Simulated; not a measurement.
# CoRu3: further runs on a relaxed guess, part 3 of 3

Aim: for this structure of CoRu3, see whether it has a gap, which orbitals make up the states near it and how charge is shared, tighten the relaxation and test it by its phonons.

DFT PBE, scalar-relativistic, plane waves, PAW. The steps go on from the part before.

## (4) Tight relaxation for the response runs, on the response runs' mesh and smearing

input.yaml reads:

```yaml
crystal:
  lattice:
    - [2.6932999455, 0.0, 0.0]
    - [-1.3466499728, 2.3324661728, 0.0]
    - [0.0, 0.0, 8.3680850171]
  atoms:
    - { symbol: Co, position: [0.3333333333, 0.6666666667, 0.0], spin: 1.49 }
    - { symbol: Ru, position: [0.3333333333, 0.6666666667, 0.5] }
    - { symbol: Ru, position: [0.6666666667, 0.3333333333, 0.2449563847] }
    - { symbol: Ru, position: [0.6666666667, 0.3333333333, 0.7550436153] }
basis:
  ecutwfc: 420
kpoints:
  mp_grid: { grid: [18, 18, 6] }
hamiltonian:
  xc: pbe
scf:
  occupations: { method: gaussian, width: 0.2 }
output:
  forces: true
  stress: true
  eigenvalues: true
  populations: true
magnetization:
  spin_polarized: true
relax:
  adjacent_minimum: "off"
  f_tol: 0.001
  max_steps: 60
  cell: { stress_tol: 0.01 }
```

Run with:

```bash
dft run input.yaml --threads 4 --pin off --max-ram 8192MiB --backend cpu --events-out ev --progress --plain --runs-dir out
```

Log:

```text
Warning: RAYON_NUM_THREADS=4 ignored (pool sized by the plan → 4); use --threads N
[... 9 set-up lines as earlier in the session ...]
Crystal: 4 atoms, lattice volume = 52.569 Å³
Basis set: ecut = 420 eV, 1053 PW (Γ), exchange–correlation on 40×40×120 points (8 copies of the dense FFT grid, shifted against one another)
Bands: 40, of which v1, the nominal top of the filled ones, is band 33 counted from 1 (32 counted from 0)
[... 2 set-up lines as earlier in the session ...]
Magnetic group: BNS 187.209 (UNI 1439), of the structure as read, at distance tolerance 3.7e-5 Å
k-points: 148 of 1944 (time reversal used)
[... 6 set-up lines as earlier in the session ...]
Starting moments: Σ|m| = 1.49 μB on 1 of 4 sites
[... 2 set-up lines as earlier in the session ...]
SCF iter   1: F=—  HF=-22763.158716 eV  |F-HF|=—  |Δ(HF+E_count)|=         —  Δρ=6.26e-2 (↑5.93e-2 ↓6.26e-2)  dr2=9.94e0  dr2_m=3.08e-2  M=1.381 μB ∫|m|=1.543 μB  β_m=0.30  ethr=3.10e-3  ⟨swp⟩=4.5  Hψ=36582  notcnv=0
Mixer restart at iter 1: flushing history
preconditioner: auto → Kerker (q_TF=auto, 2.827 Å⁻¹)  [metal: Δε(μ)=0.004 eV  Ē_g=5.617 eV  σ=0.200 eV  W_gap=0.01  n_scr=24 (ndim 8)  ℏωp=29.4 eV  f_vac=0.000  D(μ)=3.51/eV (n_scr^D=38)]
spin=Collinear: Kerker preconditioning applied to the charge; magnetization (m = ρ↑ − ρ↓) channel mixes plain (no charge-response kernel on spin).
SCF iter   2: F=—  HF=-22762.270512 eV  |F-HF|=—  |Δ(HF+E_count)|=   8.88e-1  Δρ=4.10e-2 (↑3.92e-2 ↓4.10e-2)  dr2=4.95e0  dr2_m=1.50e-2  M=1.356 μB ∫|m|=1.563 μB  β_m=0.58  ethr=3.10e-3  ⟨swp⟩=2.6  Hψ=20995  notcnv=0  defer=254
SCF iter   3: F=—  HF=-22761.984944 eV  |F-HF|=—  |Δ(HF+E_count)|=   2.86e-1  Δρ=1.15e-2 (↑1.15e-2 ↓1.03e-2)  dr2=1.70e-1  dr2_m=2.42e-3  M=1.284 μB ∫|m|=1.601 μB  β_m=0.62  ethr=3.10e-3  ⟨swp⟩=2.4  Hψ=21096  notcnv=0  defer=254
SCF iter   4: F=—  HF=-22761.972755 eV  |F-HF|=—  |Δ(HF+E_count)|=         —  Δρ=1.16e-2 (↑6.48e-3 ↓1.16e-2)  dr2=4.63e-1  dr2_m=6.21e-3  M=1.242 μB ∫|m|=1.571 μB  β_m=0.62  ethr=2.62e-4  ⟨swp⟩=2.1  Hψ=24857  notcnv=0  defer=230
Mixer restart at iter 4: flushing history
SCF iter   5: F=—  HF=-22761.966648 eV  |F-HF|=—  |Δ(HF+E_count)|=   6.11e-3  Δρ=1.19e-2 (↑1.19e-2 ↓9.48e-3)  dr2=1.66e-1  dr2_m=1.27e-3  M=1.230 μB ∫|m|=1.573 μB  β_m=0.45  ethr=2.62e-4  ⟨swp⟩=2.0  Hψ=22399  notcnv=0  defer=206
SCF iter   6: F=—  HF=-22761.954108 eV  |F-HF|=—  |Δ(HF+E_count)|=   1.25e-2  Δρ=2.21e-3 (↑2.21e-3 ↓2.11e-3)  dr2=3.26e-2  dr2_m=9.28e-5  M=1.247 μB ∫|m|=1.593 μB  β_m=0.58  ethr=2.56e-4  ⟨swp⟩=2.0  Hψ=17792  notcnv=0  defer=215
SCF iter   7: F=—  HF=-22761.953240 eV  |F-HF|=—  |Δ(HF+E_count)|=   8.67e-4  Δρ=2.12e-3 (↑1.04e-3 ↓2.12e-3)  dr2=4.10e-3  dr2_m=5.89e-4  M=1.257 μB ∫|m|=1.616 μB  β_m=0.78  ethr=5.02e-5  ⟨swp⟩=1.1  Hψ=11856  notcnv=0  defer=220
SCF iter   8: F=—  HF=-22761.954364 eV  |F-HF|=—  |Δ(HF+E_count)|=   1.12e-3  Δρ=4.06e-3 (↑1.77e-3 ↓4.06e-3)  dr2=1.77e-2  dr2_m=1.23e-3  M=1.274 μB ∫|m|=1.644 μB  β_m=0.39  ethr=6.30e-6  ⟨swp⟩=2.0  Hψ=20295  notcnv=0  defer=220  recentre
SCF iter   9: F=—  HF=-22761.953662 eV  |F-HF|=—  |Δ(HF+E_count)|=   7.01e-4  Δρ=8.15e-4 (↑8.15e-4 ↓5.47e-4)  dr2=5.39e-4  dr2_m=1.75e-4  M=1.268 μB ∫|m|=1.635 μB  β_m=0.74  ethr=6.30e-6  ⟨swp⟩=2.0  Hψ=21586  notcnv=0  defer=222
SCF iter  10: F=—  HF=-22761.953607 eV  |F-HF|=—  |Δ(HF+E_count)|=   5.51e-5  Δρ=3.52e-4 (↑3.52e-4 ↓2.23e-4)  dr2=2.24e-4  dr2_m=2.47e-6  M=1.273 μB ∫|m|=1.647 μB  β_m=0.83  ethr=8.30e-7  ⟨swp⟩=1.6  Hψ=13986  notcnv=0  defer=222
SCF iter  11: F=—  HF=-22761.953597 eV  |F-HF|=—  |Δ(HF+E_count)|=   1.01e-5  Δρ=7.66e-5 (↑7.66e-5 ↓4.64e-5)  dr2=1.47e-5  dr2_m=1.40e-7  M=1.274 μB ∫|m|=1.650 μB  β_m=0.84  ethr=3.45e-7  ⟨swp⟩=1.5  Hψ=12161  notcnv=0  defer=222
SCF iter  12: F=—  HF=-22761.953597 eV  |F-HF|=—  |Δ(HF+E_count)|=   1.98e-7  Δρ=7.87e-5 (↑1.18e-5 ↓7.87e-5)  dr2=3.79e-6  dr2_m=8.54e-7  M=1.274 μB ∫|m|=1.651 μB  β_m=0.92  ethr=2.26e-8  ⟨swp⟩=1.6  Hψ=12223  notcnv=0  defer=222
SCF iter  13: F=—  HF=-22761.953597 eV  |F-HF|=—  |Δ(HF+E_count)|=   5.37e-8  Δρ=3.40e-5 (↑1.05e-5 ↓3.40e-5)  dr2=1.41e-6  dr2_m=7.19e-8  M=1.274 μB ∫|m|=1.651 μB  β_m=0.96  ethr=5.82e-9  ⟨swp⟩=1.0  Hψ=11841  notcnv=0  defer=222
SCF iter  14: F=—  HF=-22761.953597 eV  |F-HF|=—  |Δ(HF+E_count)|=   3.47e-8  Δρ=5.41e-6 (↑1.73e-6 ↓5.41e-6)  dr2=1.11e-8  dr2_m=5.25e-9  M=1.274 μB ∫|m|=1.651 μB  β_m=0.98  ethr=2.16e-9  ⟨swp⟩=1.1  Hψ=11884  notcnv=0  defer=222
SCF iter  15: F=-22761.953597 eV  HF=-22761.953597 eV  |F-HF|=3.48e-8  |Δ(HF+E_count)|=   2.30e-9  Δρ=4.88e-6 (↑2.85e-6 ↓4.88e-6)  dr2=3.60e-8  dr2_m=6.17e-10  M=1.274 μB ∫|m|=1.651 μB  ethr=1.72e-11  ⟨swp⟩=4.7  Hψ=38721  notcnv=0
SCF 1 converged in 15 iterations: F = -22761.953597 eV  dr2 = 3.60e-8
relax step   1: F+E_penalty+E_count = -22761.95359697 eV  Δ(F+E_penalty+E_count) = +0.000e0 eV  max|allowed force component| = 6.954e-3 eV/Å  Δτ_max = 0.0000 Å  P = +0.075 GPa  Ω = 52.569 Å³  (15 SCF iters, dr2 threshold 1.00e-7 eV, accepted)
[... 15 lines left out ...]
relax step   2: F+E_penalty+E_count = -22761.95359776 eV  Δ(F+E_penalty+E_count) = -7.901e-7 eV  max|allowed force component| = 6.671e-3 eV/Å  Δτ_max = 0.0006 Å  P = -0.050 GPa  Ω = 52.588 Å³  energy of the carried Pulay correction = -1.118e-5 eV  (8 SCF iters, dr2 threshold 1.22e-7 eV, accepted)
[... 10 lines left out ...]
relax step   3: F+E_penalty+E_count = -22761.95360785 eV  Δ(F+E_penalty+E_count) = -1.010e-5 eV  max|allowed force component| = 6.371e-4 eV/Å  Δτ_max = 0.0003 Å  P = +0.004 GPa  Ω = 52.580 Å³  energy of the carried Pulay correction = -6.435e-6 eV  (6 SCF iters, dr2 threshold 2.92e-8 eV, accepted)
[... 19 lines left out ...]
relax step   4: F+E_penalty+E_count = -22761.95361045 eV  Δ(F+E_penalty+E_count) = -2.602e-6 eV  max|allowed force component| = 6.297e-4 eV/Å  Δτ_max = 0.0000 Å  P = +0.004 GPa  Ω = 52.580 Å³  stress off target by 5.40e-3 GPa  SCF on the basis re-selected at this cell (its energy is not comparable with the rows above)  (14 SCF iters)
basis re-selected at this cell: Δ(F+E_penalty+E_count) = -2.602e-6 eV, ΔP = +0.000 GPa vs the last step (what re-selecting the basis moved, of the pressure what is left beyond the Pulay correction that the steps carried, after the strain that the cell walked since its last selection, with what the two solves' SCF thresholds leave and, on support functions, any second-order correction that the steps lacked; it is no measure of the basis error at this ecutwfc). This SCF's stress stands 5.40e-3 GPa from its target on what of the cell is left free (relax.cell.stress_tol is 1.00e-2 GPa) and its largest allowed force component is 6.30e-4 eV/Å (relax.f_tol is 1.00e-3 eV/Å): within both
SCF converged after 14 iterations
Magnetization: 1.2746 μB (33.1373 up, 31.8627 down)
Absolute magnetization: 1.6521 μB (∫|ρ↑−ρ↓|, with the PAW one-centre terms)
Spin contamination: 0.1704 ħ² per cell (⟨S²⟩ above its minimum at these occupations)
Per-site moments (μB) at R_I (Å): [(1.337217955152873, 1.0614526246539808), (-0.08712623712791853, 1.089618917478527), (0.045509598057240426, 1.0614526246539808), (0.045509598057240794, 1.0614526246539808)]
Free energy (F): -22761.953610 eV
Harris-Foulkes:  -22761.953610 eV  (|F-HF|=3.64e-12)
Internal energy: -22761.879834 eV  (E = F + TS)
E sigma→0 (E₀):  -22761.916722 eV
Entropy (-TS):   -0.073776 eV (-18.444 meV/atom)
Fermi energy:    22.006446 eV
--- Per-component energies (eV) ---
  E_band       = -417.882055
  E_kinetic    = 1995.014906
  E_local      = -6831.613586  (includes V_loc(G=0)·N_el)
  E_nonlocal   = 1483.354961
  E_hartree    = 2505.324045
  E_xc         = -730.311731
  E_vxc        = -922.412545  (∫ρ·V_xc dr)
  E_paw        = -11896.936465  (= ΣΔE_a)
  E_vpaw       = -1152.873325  (= ΣTr[D̂ρ^β])
  E_aug_tail   = -0.000551  (compensation charges beyond the density's cutoff)
  E_ewald      = -9286.711414
  E_smearing   = -0.073776  (= −TS)
  E_closure    = 0.000000  (closes the sum)
  Σ components = -22761.953610   (vs F -22761.953610, Δ=0.00e0)
--- Forces (eV/Å), atoms counted from 1 ---
  atom   1  Co    -0.00000000     0.00000000     0.00000000
  atom   2  Ru    -0.00000000     0.00000000     0.00000000
  atom   3  Ru    -0.00000000    -0.00000000     0.00062972
  atom   4  Ru    -0.00000000    -0.00000000    -0.00062972
  max |Σ_I F_I| component: 5.32e-17 eV/Å
--- Stress (GPa, compression-positive) ---
        0.002932       0.000000       0.000000
        0.000000       0.002932       0.000000
        0.000000       0.000000       0.005403
  P = ⅓ Tr σ = 0.0038 GPa (0.038 kbar)
--- Band table (eV; the first three rows and the last of 296) ---
  k-point 0 ↑: bands = ["-73.8300", "-51.1147", "-50.9873", "-50.9418", "-37.1343", "-37.0136", "-37.0136", "-21.4623", "-21.0031", "-20.6568", "-20.6568", "-20.6150", "-20.5446", "-20.5446", "-20.5103", "-20.5103", "13.8894", "15.7745", "15.8961", "16.3476", "19.2447", "19.2447", "19.2802", "19.2802", "19.2895", "19.3637", "19.5147", "19.5147", "19.7340", "20.0559", "20.0559", "20.3101", "20.3101", "21.7428", "21.7428", "22.5167", "22.5167", "23.0920", "23.0920", "23.2014"]
[... 3 lines left out ...]
--- Relaxed structure (3 steps of the walk, 3 accepted, 1 SCFs on fresh bases) ---
  F+E_penalty+E_count = -22761.95361045 eV   max|allowed force component| = 6.297e-4 eV/Å   (the final SCF, on the basis selected at the relaxed cell)
  cell:  # Å, volume = 52.5797 Å³
    - [2.6930210756537587, 2.886446583219542e-11, 0.0]
    - [-1.346510537851877, 2.3322246644286175, 0.0]
    - [0.0, 0.0, 8.371595435411352]
  atoms:
    - { symbol: Co, position: [0.33333333333333337, 0.6666666666666666, 0.0] }
    - { symbol: Ru, position: [0.33333333333333337, 0.6666666666666666, 0.5] }
    - { symbol: Ru, position: [0.6666666666666667, 0.33333333333333337, 0.24491933951729106] }
    - { symbol: Ru, position: [0.6666666666666667, 0.33333333333333337, 0.7550806604827089] }
--- Löwdin populations: 4 sites ---
  site symbol       q [e]    m [muB]
     0     Co     16.6172     1.3254
     1     Ru     15.9026    -0.1124
     2     Ru     16.0086     0.0498
     3     Ru     16.0086     0.0498
  spilling = 0.007124 (of n_electrons = 65.000000)
```

Run time: 2.5 min. Hardware: 4 threads of Intel Xeon at 2.50GHz (Skylake/Cascade Lake), shared host; peak memory 0.8 GiB.

Relaxation path:

| step | E - E(step 1) (eV/cell) | largest force component (eV/Å) | pressure (GPa) | volume (Å³) |
| --- | --- | --- | --- | --- |
| 1 | 0.0000 | 0.0070 | 0.08 | 52.57 |
| 2 | 0.0000 | 0.0067 | -0.05 | 52.59 |
| 3 | 0.0000 | 0.0006 | 0.00 | 52.58 |
| 4 | 0.0000 | 0.0006 | 0.00 | 52.58 |

Step 1 is the start. Step 4 repeats the geometry before it on a plane-wave basis chosen anew for that cell, so its energy need not be comparable with the rows above.

|  | before | after | change |
| --- | --- | --- | --- |
| a (Å) | 2.693 | 2.693 | 0.0 % |
| b (Å) | 2.693 | 2.693 | 0.0 % |
| c (Å) | 8.368 | 8.372 | 0.0 % |
| volume (Å³/atom) | 13.14 | 13.14 | 0.0 % |
| shortest distance (Å) | 2.573 | 2.573 | 0.0 % |
| space group (0.01 Å) | P-6m2 | P-6m2 | same |

The run keeps the 12 symmetry operations of the start, so it could not have lowered the symmetry.

By site:

| atom | moment in the atom's sphere (μB) | Löwdin electrons |
| --- | --- | --- |
| Co1 | 1.34 | 16.62 |
| Ru2 | -0.09 | 15.90 |
| Ru3 | 0.05 | 16.01 |
| Ru4 | 0.05 | 16.01 |

The Löwdin counts miss 0.46 of the 65 electrons, which the atomic orbitals do not span, so they are no charges.

## (5) Phonon dispersion

input.yaml reads:

```yaml
crystal:
  lattice:
    - [2.6930210757, 0.0, 0.0]
    - [-1.3465105379, 2.3322246644, 0.0]
    - [0.0, 0.0, 8.3715954354]
  atoms:
    - { symbol: Co, position: [0.3333333333, 0.6666666667, 0.0], spin: 1.47 }
    - { symbol: Ru, position: [0.3333333333, 0.6666666667, 0.5] }
    - { symbol: Ru, position: [0.6666666667, 0.3333333333, 0.2449193395] }
    - { symbol: Ru, position: [0.6666666667, 0.3333333333, 0.7550806605] }
basis:
  ecutwfc: 420
kpoints:
  mp_grid: { grid: [18, 18, 6] }
hamiltonian:
  xc: pbe
scf:
  occupations: { method: gaussian, width: 0.2 }
output:
  eigenvalues: true
  populations: true
magnetization:
  spin_polarized: true
phonons:
  method: dfpt
  eigenvectors: true
  qmesh: [3, 3, 1]
  temperatures: { t_max: 1000, t_step: 100 }
  qpath:
    path:
      - [[0.0, 0.0, 0.0], [0.5, 0.0, 0.0], [0.33333333, 0.33333333, 0.0], [0.0, 0.0, 0.0], [0.0, 0.0, 0.5], [0.5, 0.0, 0.5], [0.33333333, 0.33333333, 0.5], [0.0, 0.0, 0.5]]
      - [[0.5, 0.0, 0.5], [0.5, 0.0, 0.0]]
      - [[0.33333333, 0.33333333, 0.5], [0.33333333, 0.33333333, 0.0]]
    npoints: 8
```

Run with:

```bash
dft run input.yaml --threads 4 --pin off --max-ram 8192MiB --backend cpu --events-out ev --progress --plain --runs-dir out
```

Log:

```text
Warning: RAYON_NUM_THREADS=4 ignored (pool sized by the plan → 4); use --threads N
[... 9 set-up lines as earlier in the session ...]
Crystal: 4 atoms, lattice volume = 52.580 Å³
Basis set: ecut = 420 eV, 1053 PW (Γ), exchange–correlation on 40×40×120 points (8 copies of the dense FFT grid, shifted against one another)
Bands: 40, of which v1, the nominal top of the filled ones, is band 33 counted from 1 (32 counted from 0)
[... 2 set-up lines as earlier in the session ...]
Magnetic group: BNS 187.209 (UNI 1439), of the structure as read, at distance tolerance 3.7e-5 Å
k-points: 148 of 1944 (time reversal used)
[... 6 set-up lines as earlier in the session ...]
Starting moments: Σ|m| = 1.47 μB on 1 of 4 sites
[... 2 set-up lines as earlier in the session ...]
SCF 1 converged in 14 iterations: F = -22761.953610 eV  dr2 = 2.20e-10
a single point of the input's cell can leave the moments in the input for a lower state (scf.lower_state_search): this run first made a single point of its cell. This run's own SCFs start from the density of the state that the single point found, with the moments in the input. The single point stayed on the moments in the input.
[... 1 set-up line as earlier in the session ...]
Stability of the state it starts from, as read at its close in the collinear treatment: not read negative (Ritz values of 1 − χ₀K, real part plus size of imaginary part, from 0.62 to 0.79, by its mixing steps under the symmetry group of the SCF that read it); its run was given moments
Starting moments: Σ|m| = 1.47 μB on 1 of 4 sites; this step starts from the density that it was given
iter 1 solved again at ethr=2.47e-8 eV; its pass at ethr=3.10e-3 eV (dr2=1.60e-5 eV) is discarded
SCF iter   1: F=—  HF=-22761.953606 eV  |F-HF|=—  |Δ(HF+E_count)|=         —  Δρ=1.61e-6 (↑1.61e-6 ↓1.18e-6)  dr2=2.84e-10  dr2_m=8.63e-10  M=1.275 μB ∫|m|=1.651 μB  β_m=0.65  ethr=2.47e-8  ⟨swp⟩=3.9  Hψ=122958  notcnv=0
automatic band count: the SCF goes on with 46 bands, as 40 were too few: they end inside the smearing window of the response
eigensolver tolerance schedule: the retry pair's looser diagonalisation over-reported the residual by 56538.78 of it (diagonalisation noise at 0.82 of the residual, at the tolerance the schedule requests for it); recorded, not acted on — ethr = c·dr2/N_el stays at c = 1.0e-1
preconditioner: auto → none  [metal: Δε(μ)=0.003 eV  Ē_g=9.915 eV  σ=0.200 eV  W_gap=0.01  n_scr=6 (ndim 8)  ℏωp=29.4 eV  f_vac=0.000  D(μ)=3.69/eV (n_scr^D=50)]
SCF iter   2: F=—  HF=-22761.953610 eV  |F-HF|=—  |Δ(HF+E_count)|=   4.81e-6  Δρ=1.32e-6 (↑1.21e-6 ↓1.32e-6)  dr2=1.32e-8  dr2_m=3.53e-11  M=1.275 μB ∫|m|=1.651 μB  β_m=0.30  ethr=1.00e-12  ⟨swp⟩=3.3  Hψ=33173  notcnv=0
SCF iter   3: F=—  HF=-22761.953610 eV  |F-HF|=—  |Δ(HF+E_count)|=  5.13e-10  Δρ=2.07e-6 (↑2.07e-6 ↓1.42e-6)  dr2=2.43e-8  dr2_m=2.40e-10  M=1.275 μB ∫|m|=1.651 μB  β_m=0.19  ethr=1.00e-12  ⟨swp⟩=2.0  Hψ=18897  notcnv=0
SCF iter   4: F=—  HF=-22761.953610 eV  |F-HF|=—  |Δ(HF+E_count)|=   1.19e-9  Δρ=3.71e-7 (↑3.71e-7 ↓2.84e-7)  dr2=2.18e-10  dr2_m=3.77e-11  M=1.275 μB ∫|m|=1.651 μB  β_m=0.23  ethr=1.00e-12  ⟨swp⟩=2.0  Hψ=17199  notcnv=0
SCF iter   5: F=—  HF=-22761.953610 eV  |F-HF|=—  |Δ(HF+E_count)|=  3.64e-12  Δρ=3.04e-7 (↑3.04e-7 ↓1.73e-7)  dr2=4.42e-11  dr2_m=2.48e-11  M=1.275 μB ∫|m|=1.651 μB  β_m=0.30  ethr=1.00e-12  ⟨swp⟩=1.0  Hψ=13616  notcnv=0
SCF iter   6: F=—  HF=-22761.953610 eV  |F-HF|=—  |Δ(HF+E_count)|=  7.28e-12  Δρ=1.52e-7 (↑1.52e-7 ↓1.21e-7)  dr2=5.42e-12  dr2_m=8.02e-12  M=1.275 μB ∫|m|=1.651 μB  β_m=0.35  ethr=1.00e-12  ⟨swp⟩=1.0  Hψ=13616  notcnv=0
SCF iter   7: F=—  HF=-22761.953610 eV  |F-HF|=—  |Δ(HF+E_count)|=  1.09e-11  Δρ=5.34e-8 (↑5.34e-8 ↓3.99e-8)  dr2=1.30e-12  dr2_m=7.80e-13  M=1.275 μB ∫|m|=1.651 μB  β_m=0.58  ethr=1.00e-12  ⟨swp⟩=1.0  Hψ=13616  notcnv=0
SCF iter   8: F=-22761.953610 eV  HF=-22761.953610 eV  |F-HF|=3.64e-12  |Δ(HF+E_count)|=  3.64e-12  Δρ=1.28e-8 (↑1.10e-8 ↓1.28e-8)  dr2=1.45e-13  dr2_m=4.20e-14  M=1.275 μB ∫|m|=1.651 μB  ethr=1.00e-12  ⟨swp⟩=3.3  Hψ=48868  notcnv=0
SCF 2 converged in 8 iterations: F = -22761.953610 eV  dr2 = 1.45e-13
phonons: the bands overlap, so this run is a metal and interpolates without the dipole-dipole term. If the crystal is really an insulator or semiconductor, its LO-TO splitting is missing
NSCF: frozen V_eff on 148 k-points
NSCF: frozen V_eff on 524 k-points
DFPT response loops at q = (0, 0, 0) (fractional): preconditioner auto → Kerker (q_TF=auto, 2.826 Å⁻¹) (partly filled bands, converged f_vac=0.000); β = 1.00, the filter's whole step (`scf.mixing.beta` (0.30) is not read by the response loops under this deck's `scf.mixing.preconditioner`; to damp them name `kerker` or `kerker_dos`, under which they read `scf.mixing.beta`, and type it under 1.00, their step now; both keys bind the ground state too); Broyden in place of MSR1
NSCF: frozen V_eff on 2052 k-points
DFPT response loops at q = (0, 0.3333333333333333, 0) (fractional): mixed as the last ones told, above
phonons.qmesh, q = [0.0000, 0.3333, 0.0000]: its response loops start from zero, take more passes and end by a threshold: the memory limit or budget leaves too little room for the subspace of the ground state's own states beside the solves, or none could be made (phonons.method)
```

It took 73 min on 4 threads of Intel Xeon at 2.50GHz (Skylake/Cascade Lake), shared host.

Time ran out before the run ended; nothing from it is used below.

## (6) Linear response at Γ

input.yaml: that of step 5 with these lines changed.

```diff
@@ -26,9 +26 @@
   eigenvectors: true
-  qmesh: [3, 3, 1]
-  temperatures: { t_max: 1000, t_step: 100 }
-  qpath:
-    path:
-      - [[0.0, 0.0, 0.0], [0.5, 0.0, 0.0], [0.33333333, 0.33333333, 0.0], [0.0, 0.0, 0.0], [0.0, 0.0, 0.5], [0.5, 0.0, 0.5], [0.33333333, 0.33333333, 0.5], [0.0, 0.0, 0.5]]
-      - [[0.5, 0.0, 0.5], [0.5, 0.0, 0.0]]
-      - [[0.33333333, 0.33333333, 0.5], [0.33333333, 0.33333333, 0.0]]
-    npoints: 8
```

Run with:

```bash
dft run input.yaml --threads 4 --pin off --max-ram 8192MiB --backend cpu --events-out ev --progress --plain --runs-dir out
```

Log, cut to the lines that bear on the results:

```text
Warning: RAYON_NUM_THREADS=4 ignored (pool sized by the plan → 4); use --threads N
[...]
[... 4 set-up lines as earlier in the session ...]
[...]
Crystal: 4 atoms, lattice volume = 52.580 Å³
[...]
  ASR residual per site (eV/Å²): 7.11e-5 3.06e-5 4.80e-5 4.80e-5
  Γ frequencies (cm⁻¹): 0.00 0.00 0.00 125.49 125.49 139.72 139.72 191.48 191.48 197.27 230.38 267.77
  non-analytic LO–TO correction: not included (Born effective charges unavailable; polar crystals: no LO–TO splitting at Γ)
--- Löwdin populations: 4 sites ---
  site symbol       q [e]    m [muB]
     0     Co     16.6172     1.3254
     1     Ru     15.9026    -0.1124
     2     Ru     16.0086     0.0498
     3     Ru     16.0086     0.0498
  spilling = 0.007124 (of n_electrons = 65.000000)
```

Run time: 15 min. Hardware: 4 threads of Intel Xeon at 2.50GHz (Skylake/Cascade Lake), shared host; peak memory 5.1 GiB.

Optical levels at the zone centre, without the three acoustic modes (i: imaginary):

| cm⁻¹ | THz | modes |
| --- | --- | --- |
| 125 | 3.76 | 2 |
| 140 | 4.19 | 2 |
| 191 | 5.74 | 2 |
| 197 | 5.91 | 1 |
| 230 | 6.91 | 1 |
| 268 | 8.03 | 1 |

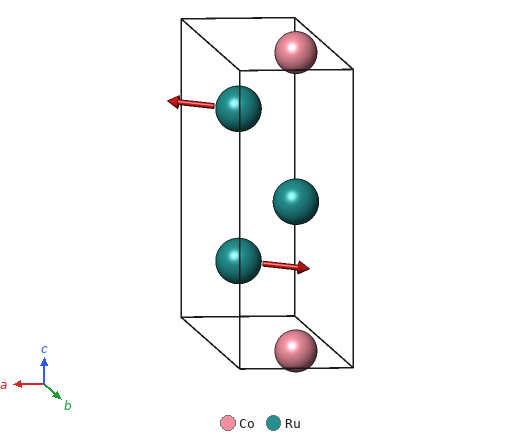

Displacements in the lowest optical mode (125 cm⁻¹), as red arrows in proportion to each atom's move. It is one member of a degenerate level, so its direction within the level is arbitrary.

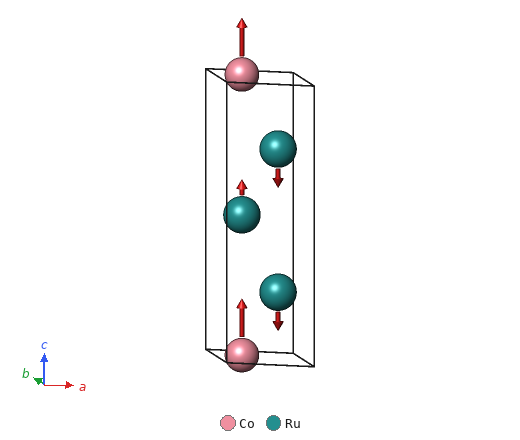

Displacements in the highest mode (268 cm⁻¹), as red arrows in proportion to each atom's move.

## (7) What came out

The summary covers parts 1 to 3.

| quantity | value |
| --- | --- |
| gap | none (metal) |
| states at the Fermi level | 3.45 per eV per cell |
| Bader charges | Co +0.12, Ru -0.07 to +0.02 e |
| optical modes at Γ | 125 to 268 cm⁻¹ |

Bands cross the Fermi level: a metal at this level of theory. Of the projected weight within 0.25 eV of the Fermi level, the largest part is Ru 4d (63 %) and Co 3d (32 %). Bader charges go up to 0.1 e. No zone-centre mode is imaginary. That tests stability at Γ alone. In a metal such response values depend on mesh and smearing, which were not converged here. Other magnetic orders were not searched.
